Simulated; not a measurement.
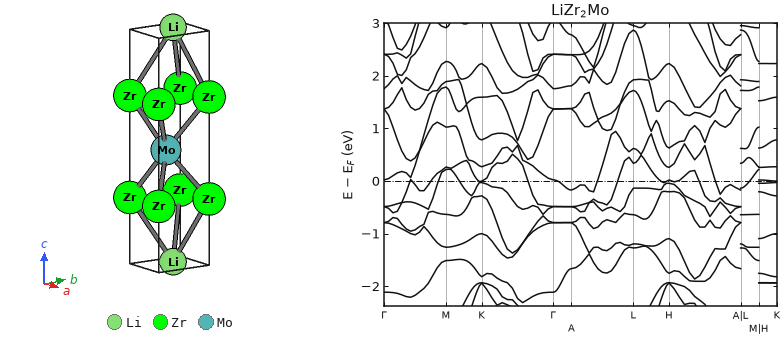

Band structure, beside the structure. Energies are counted from the Fermi level.

The input:

```
crystal:
  lattice:
    - [3.2245138177, 0.0, 0.0]
    - [-1.6122569088, 2.7925108809, 0.0]
    - [0.0, 0.0, 9.4958295119]
  atoms:
    - { symbol: Li, position: [0.3333333333, 0.6666666667, 0.0] }
    - { symbol: Zr, position: [0.0, 0.0, 0.7175224778] }
    - { symbol: Zr, position: [0.0, 0.0, 0.2824775222] }
    - { symbol: Mo, position: [0.6666666667, 0.3333333333, 0.5] }
basis:
  ecutwfc: 420
kpoints:
  mp_grid: { grid: [18, 18, 6] }
  band_path:
    path:
      - [[0.0, 0.0, 0.0], [0.5, 0.0, 0.0], [0.33333333, 0.33333333, 0.0], [0.0, 0.0, 0.0], [0.0, 0.0, 0.5], [0.5, 0.0, 0.5], [0.33333333, 0.33333333, 0.5], [0.0, 0.0, 0.5]]
      - [[0.5, 0.0, 0.5], [0.5, 0.0, 0.0]]
      - [[0.33333333, 0.33333333, 0.5], [0.33333333, 0.33333333, 0.0]]
    npoints: 14
hamiltonian:
  xc: pbe
scf:
  occupations: { method: gaussian, width: 0.1 }
  n_extra_bands: 10
output:
  forces: true
  stress: true
  eigenvalues: true
  populations: true
  dos: { projected: true, de: 0.02, nscf_kmesh: { grid: [22, 22, 8] } }
  bader: true
  write_density: true
  write_potential: true
  elf: true
  volumetric_format: npy
```

Launched with:
```bash
dft run input.yaml --threads 1 --pin off --max-ram 2048MiB --backend cpu --events-out ev --progress --plain --runs-dir out
```

Does this material conduct, going by its bands?

A metal: 3 bands cross the Fermi level along this path.

Which levels at M lie nearest to the Fermi level?

At M the nearest levels lie 0.63 eV below and 0.22 eV above the Fermi level.

The structure is an invented one, so it need not be a known or stable phase.

Timing: the PBE single point behind this (4 atoms in its input) needed 2.2 min (wall time) on one thread of Arm Neoverse V1, with a peak memory of 0.7 GiB. The host was shared, so the time is rough. The program was a development build.
